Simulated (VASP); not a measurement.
**Fermi-Dirac smearing in AlNi**

Wanted: TS, pressure and Fermi level of AlNi against the smearing width, on one dense mesh.

Program: VASP 6.6.1. Level of theory: PBEsol, no spin polarisation; plane waves and PAW (Al, Ni), in the first sound run; inputs show where later runs differ. Results are calculated unless marked as measured.

The database entry behind the starting cell differs from later determinations by our own check (about 0.2 % short), so it need not match the best structure at ambient conditions.

## (1) The starting structure

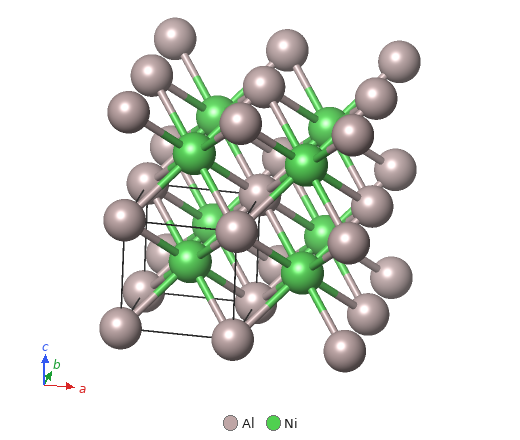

The cell as given, slightly off an axis (aluminium light grey, nickel green). 2×2×2 cells are drawn. Some periodic images of atoms are drawn too.

Structure file:

```xyz
2
Lattice="2.8810 0.0000 0.0000 0.0000 2.8810 0.0000 0.0000 0.0000 2.8810" Properties=species:S:1:pos:R:3 pbc="T T T"
Al    0.0000    0.0000    0.0000
Ni    1.4405    1.4405    1.4405
```

## (2) Relax the crystal, PBEsol

The cell is relaxed and then held.

This step took 2 runs in a row; the last is shown.

Level: PBEsol, no spin polarisation; plane waves and PAW (Al, Ni).

File INCAR:

```
SYSTEM = AlNi
PREC = Accurate
ENCUT = 450
EDIFF = 1E-07
NELM = 120
ISMEAR = 1
SIGMA = 0.15
LREAL = .FALSE.
ALGO = Normal
GGA = PS
NBANDS = 12
LASPH = .TRUE.
LORBIT = 11
LWAVE = .FALSE.
LCHARG = .FALSE.
KPAR = 8
IBRION = 2
NSW = 40
ISIF = 3
EDIFFG = -0.005
POTIM = 0.4
```

File POSCAR:

```
AlNi
1.0
    2.8626133069      0.0000000000      0.0000000000
    0.0000000000      2.8626133069      0.0000000000
    0.0000000000      0.0000000000      2.8626133069
Al Ni
1 1
Direct
    0.0000000000      0.0000000000      0.0000000000
    0.5000000000      0.5000000000      0.5000000000
```

File KPOINTS:

```
Automatic mesh
0
Gamma
15 15 15
0 0 0
```

The projector-augmented-wave data sets are Al and Ni (PBE family, release 64).

The run is started by

```bash
mpirun -np 8 vasp_std
```

Log:

```text
[banner, memory and clock lines left out]
running    8 mpi-ranks, on    1 nodes
[...]
|                                                                             |
|           W    W    AA    RRRRR   N    N  II  N    N   GGGG   !!!           |
|           W    W   A  A   R    R  NN   N  II  NN   N  G    G  !!!           |
|           W    W  A    A  R    R  N N  N  II  N N  N  G       !!!           |
|           W WW W  AAAAAA  RRRRR   N  N N  II  N  N N  G  GGG   !            |
|           WW  WW  A    A  R   R   N   NN  II  N   NN  G    G                |
|           W    W  A    A  R    R  N    N  II  N    N   GGGG   !!!           |
|                                                                             |
|     For optimal performance we recommend to set                             |
|       NCORE = 2 up to number-of-cores-per-socket                            |
|     NCORE specifies how many cores store one orbital (NPAR=cpu/NCORE).      |
|     This setting can greatly improve the performance of VASP for DFT.       |
[...]
|     You enforced a specific xc type in the INCAR file but a different       |
|     [... a line on the potential file left out ...]
|     I HOPE YOU KNOW WHAT YOU ARE DOING!                                     |
|                                                                             |

 LDA part: xc-table for (Slater+PW92), standard interpolation
 POSCAR, INCAR and KPOINTS ok, starting setup
[...]
entering main loop
       N       E                     dE             d eps       ncg     rms          rms(c)
DAV:   1     0.355890764799E+02    0.35589E+02   -0.51011E+03  2976   0.101E+03
DAV:   2    -0.118692986993E+02   -0.47458E+02   -0.43685E+02  2960   0.181E+02
DAV:   3    -0.132075070837E+02   -0.13382E+01   -0.13276E+01  3452   0.364E+01
DAV:   4    -0.132259133329E+02   -0.18406E-01   -0.18401E-01  3252   0.394E+00
[...]
DAV:  12    -0.115844437268E+02    0.13956E-05   -0.38172E-06  3672   0.318E-02    0.467E-03
DAV:  13    -0.115844432630E+02    0.46380E-06   -0.26846E-07  2036   0.644E-03    0.204E-03
DAV:  14    -0.115844432719E+02   -0.89033E-08   -0.69028E-08  1716   0.235E-03
   1 F= -.11584443E+02 E0= -.11584190E+02  d E =-.115844E+02
[...]
reached required accuracy - stopping structural energy minimisation
```

Run time: 2.8 s. Hardware: 8 MPI ranks of Intel Xeon 6975P-C (Granite Rapids), shared host; peak memory 1.1 GiB; 17 s of CPU time.

The logs omit lines about the potential files and the build; timing stands in the text.

From OUTCAR (step 2):

```text
  Total       -0.0037730     -0.0037730     -0.0037730     -0.0000000     -0.0000000      0.0000000
  in kB       -0.2576984     -0.2576984     -0.2576984     -0.0000000     -0.0000000      0.0000000
  external PRESSURE =      -0.2576984 kB  Pullay stress =       0.0000000 kB

 POSITION                                       TOTAL-FORCE (eV/Angst)
 -----------------------------------------------------------------------------------
      0.00000      0.00000      0.00000         0.000000      0.000000      0.000000
      1.43131      1.43131      1.43131         0.000000      0.000000      0.000000
 -----------------------------------------------------------------------------------
    total drift:                               -0.000000      0.000000     -0.000000

  FREE ENERGIE OF THE ION-ELECTRON SYSTEM (eV)
  ---------------------------------------------------
  free  energy   TOTEN  =       -11.5844432719 eV

  energy  without entropy=      -11.5836842038  energy(sigma->0) =      -11.58419025

 reached required accuracy - stopping structural energy minimisation

[... 3 further parts left out ...]
[key lines of the parts left out:]
E-fermi :  10.1700
```

Read from the output:

* energy(sigma→0) of the program: -11.5842 eV
* stress, compression positive: xx, yy, zz -0.03, -0.03, -0.03 GPa
* volume: 23.458 Å³
* ionic steps: 1

## (3) Tetrahedra, PBEsol

Tetrahedra give the density of states at the Fermi level without smearing.

Level: PBEsol, no spin polarisation; plane waves and PAW (Al, Ni).

File INCAR:

```
SYSTEM = AlNi
PREC = Accurate
ENCUT = 450
EDIFF = 1E-08
NELM = 100
ISMEAR = -5
SIGMA = 0.15
LREAL = .FALSE.
ALGO = Normal
GGA = PS
NBANDS = 22
LASPH = .TRUE.
LORBIT = 11
LWAVE = .FALSE.
LCHARG = .FALSE.
KPAR = 2
ISIF = 2
NEDOS = 3001
```

POSCAR is that of step 2.

File KPOINTS:

```
Automatic mesh
0
Gamma
26 26 26
0 0 0
```

The run is started by

```bash
mpirun -np 2 vasp_std
```

Log:

```text
[banner, memory and clock lines left out]
running    2 mpi-ranks, on    1 nodes
[...]
[... a notice as in an earlier step ...]

 LDA part: xc-table for (Slater+PW92), standard interpolation
 POSCAR, INCAR and KPOINTS ok, starting setup
[...]
entering main loop
       N       E                     dE             d eps       ncg     rms          rms(c)
DAV:   1     0.474401867092E+02    0.47440E+02   -0.42639E+03 25790   0.553E+02
DAV:   2    -0.983004248540E+01   -0.57270E+02   -0.49806E+02 26570   0.141E+02
DAV:   3    -0.131871182344E+02   -0.33571E+01   -0.32668E+01 30228   0.331E+01
DAV:   4    -0.132264294808E+02   -0.39311E-01   -0.39290E-01 28788   0.331E+00
[...]
DAV:  12    -0.115861971970E+02    0.14281E-06   -0.15423E-06 36012   0.952E-03    0.366E-03
DAV:  13    -0.115861971104E+02    0.86655E-07   -0.32397E-08 29928   0.973E-04    0.534E-04
DAV:  14    -0.115861971018E+02    0.85943E-08   -0.57830E-09 19886   0.707E-04
   1 F= -.11586197E+02 E0= -.11586197E+02  d E =0.000000E+00
|                                                                             |
|           W    W    AA    RRRRR   N    N  II  N    N   GGGG   !!!           |
|           W    W   A  A   R    R  NN   N  II  NN   N  G    G  !!!           |
|           W    W  A    A  R    R  N N  N  II  N N  N  G       !!!           |
|           W WW W  AAAAAA  RRRRR   N  N N  II  N  N N  G  GGG   !            |
|           WW  WW  A    A  R   R   N   NN  II  N   NN  G    G                |
|           W    W  A    A  R    R  N    N  II  N    N   GGGG   !!!           |
|                                                                             |
|     Tetrahedron method does not include variations of the Fermi             |
|     occupations, so forces and stress will be inaccurate. We suggest        |
|     using a different smearing scheme ISMEAR = 1 or 2 for metals in         |
|     relaxations.                                                            |
|                                                                             |
```

Wall time 43 s (2 MPI ranks); peak memory 0.65 GiB; 83 s of CPU time.

From OUTCAR (step 3):

```text
  Total       -0.0063603     -0.0063603     -0.0063603      0.0000000     -0.0000000      0.0000000
  in kB       -0.4344093     -0.4344093     -0.4344093      0.0000000     -0.0000000      0.0000000
  external PRESSURE =      -0.4344093 kB  Pullay stress =       0.0000000 kB

  FREE ENERGIE OF THE ION-ELECTRON SYSTEM (eV)
  ---------------------------------------------------
  free  energy   TOTEN  =       -11.5861971018 eV

  energy  without entropy=      -11.5861971018  energy(sigma->0) =      -11.58619710

[... 2 parts as in an earlier step ...]

[... 2 further parts left out ...]
[key lines of the parts left out:]
E-fermi :  10.1538
```

Read from the output:

| Item | Value |
| --- | --- |
| energy(sigma→0) of the program | -11.5862 eV |

The run ends at a pressure of -0.04 GPa.

## (4) Electron temperature, PBEsol

One member in full: SIGMA = 0.025 eV.

Level: PBEsol, no spin polarisation; plane waves and PAW (Al, Ni).

Edit INCAR of step 3 so:

```diff
@@ -5,4 +5,4 @@
 NELM = 100
-ISMEAR = -5
-SIGMA = 0.15
+ISMEAR = -1
+SIGMA = 0.025
 LREAL = .FALSE.
@@ -17,2 +17 @@
 ISIF = 2
-NEDOS = 3001
```

POSCAR is that of step 3.

KPOINTS is that of step 3.

The run is started by

```bash
mpirun -np 2 vasp_std
```

Log:

```text
[... set-up lines as in an earlier step ...]
 entering main loop
       N       E                     dE             d eps       ncg     rms          rms(c)
DAV:   1     0.474543224165E+02    0.47454E+02   -0.42639E+03 25790   0.553E+02
DAV:   2    -0.983196799414E+01   -0.57286E+02   -0.49665E+02 26570   0.141E+02
DAV:   3    -0.131887951909E+02   -0.33568E+01   -0.32518E+01 30228   0.330E+01
DAV:   4    -0.132281081200E+02   -0.39313E-01   -0.39286E-01 28788   0.331E+00
[...]
DAV:  12    -0.115870231950E+02    0.20459E-06   -0.20234E-06 35744   0.116E-02    0.366E-03
DAV:  13    -0.115870231024E+02    0.92528E-07   -0.44719E-08 31270   0.115E-03    0.547E-04
DAV:  14    -0.115870230947E+02    0.77057E-08   -0.59196E-09 19956   0.705E-04
   1 F= -.11587023E+02 E0= -.11586161E+02  d E =-.172389E-02
```

The job ended after 37 s (2 MPI ranks; peak memory 0.58 GiB).

From OUTCAR (step 4):

```text
  LATTYP: Found a simple cubic cell.
 ALAT       =     2.8626133069

 Subroutine GETGRP returns: Found 48 space group operations
 (whereof 48 operations were pure point group operations)

The static configuration has the point symmetry O_h .

 Found    560 irreducible k-points:

   dimension x,y,z NGX =    20 NGY =   20 NGZ =   20
   dimension x,y,z NGXF=    40 NGYF=   40 NGZF=   40

   ENCUT  =  450.0 eV  33.07 Ry    5.75 a.u.   4.95  4.95  4.95*2*pi/ulx,y,z

   NELECT =      13.0000    total number of electrons

 E-fermi :  10.1602

 k-point     1 :       0.0000    0.0000    0.0000
  band No.  band energies     occupation
    ...
      2       6.8252      2.00000
      3       6.8252      2.00000
      4       8.5740      2.00000
      5       8.5740      2.00000
      6       8.5740      2.00000
      7      15.7305      0.00000
      8      15.7305      0.00000
      9      15.7305      0.00000
     10      18.3620      0.00000
     11      18.3620      0.00000
    ...

 k-point     2 :       0.0385    0.0000    0.0000
  band No.  band energies     occupation
    ...
      2       6.8237      2.00000
      3       6.8319      2.00000
      4       8.5616      2.00000
      5       8.5616      2.00000
      6       8.5753      2.00000
      7      15.3801      0.00000
      8      15.7672      0.00000
      9      15.7672      0.00000
     10      18.3632      0.00000
     11      18.6870      0.00000
    ...

  Total       -0.0021303     -0.0021303     -0.0021303     -0.0000000      0.0000000     -0.0000000
  in kB       -0.1455016     -0.1455016     -0.1455016     -0.0000000      0.0000000     -0.0000000
  external PRESSURE =      -0.1455016 kB  Pullay stress =       0.0000000 kB

  FREE ENERGIE OF THE ION-ELECTRON SYSTEM (eV)
  ---------------------------------------------------
  free  energy   TOTEN  =       -11.5870230947 eV

  energy  without entropy=      -11.5852992014  energy(sigma->0) =      -11.58616115

 total charge
# of ion       s       p       d       tot
------------------------------------------
    1        0.385   0.421   0.000   0.806
    2        0.488   0.536   8.488   9.512
--------------------------------------------------
tot          0.873   0.957   8.488  10.318

[... 3 parts as in an earlier step ...]

[... 7 further parts left out ...]
```

Read from the output:

* energy(sigma→0) of the program: -11.5862 eV
* stress, compression positive: xx, yy, zz -0.01, -0.01, -0.01 GPa

The run ends at a pressure of -0.01 GPa.

## (5) All members

Notes on database entries: that of Pm-3m AlNi differs from later determinations by our own check (about 0.2 % short).

The other members went through these steps as far as the tables show, on the same mesh; 7 runs are not shown. The session took 0.21 core hours (wall time by ranks) on a shared machine.

```csv
width kT (eV),temperature (K),free energy less that of the narrowest width (meV/atom),TS (meV/atom),pressure (GPa),shift of the Fermi level (eV)
0.025,290,0.000,0.862,-0.015,0.000
0.050,580,-1.263,3.342,-0.007,-0.004
0.075,870,?,?,0.015,-0.003
0.100,1160,-6.314,13.602,0.052,0.000
0.150,1741,-14.904,31.103,0.164,0.013
0.200,2321,-26.999,55.165,0.319,0.030
0.300,3481,-61.217,122.772,0.779,0.070
```

## (6) The Sommerfeld expansion

At low temperature TS = (π²/3) g (kT)², so TS, twice the difference of energy(sigma→0) and the free energy, over (π²/3)(kT)² is an effective density of states: 0.419, 0.406, 0.413, 0.420, 0.419, 0.415 states/eV/atom in the rows shown.

A least-squares parabola through the 6 rows shown, with σ the width in eV: g = − 0.1669 σ² + 0.06526 σ + 0.4111 (states/eV/atom), r.m.s. residual 0.0045 states/eV/atom.

At σ = 0.075 this predicts 0.415 states/eV/atom.

## (7) Checking the prediction

The calculation gives 0.409 states/eV/atom, so the prediction is 0.006 states/eV/atom too high, within twice the residual of the fit.

The parabola in σ is an empirical guide, not the expansion itself. Tetrahedra give g = 0.406 states/eV/atom at the Fermi level, the limit that the series should reach at zero width.

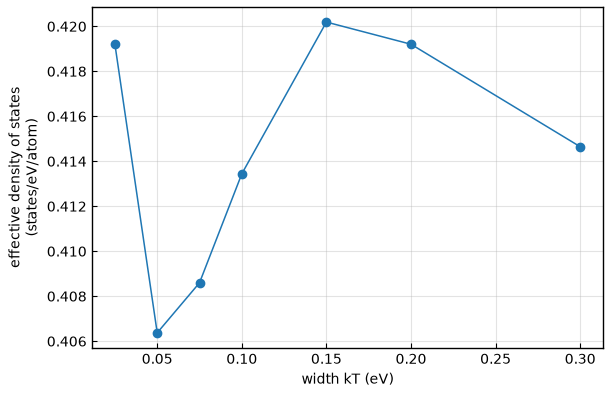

TS over (π²/3)(kT)² against the width.

## (8) Results

| Quantity | Value |
| --- | --- |
| density of states at the Fermi level, tetrahedra | 0.41 states/eV/atom |
| Sommerfeld coefficient from it | 0.96 mJ per mole of atoms and K² |
| pressure at the widest setting | 0.78 GPa |
| error of the predicted g | 0.006 states/eV/atom |

Against the tetrahedron value, the effective density of states stands at +3 % at 0.025 eV, +0 % at 0.05 eV, +2 % at 0.1 eV, +2 % at 0.3 eV. The leading term holds within a tenth at the widest setting. The bare coefficient lacks the electron-phonon enhancement of measured heat capacities.

[Lines on the potential files, build, host, timing and source positions are cut from VASP's logs without a mark.]

[Logs are printed without paths, hosts, clocks, repeated set-up lines and the standing remarks that a program may print on its own settings, such as how far it seeks lower states.]

[Hosts, paths, dates, database ids (printed as entryN), source tags and the programs' standing remarks are cut or masked in the printed files.]

[In band tables of VASP the shares of atoms and orbitals are scaled to a sum of 1 inside the atoms' spheres.]
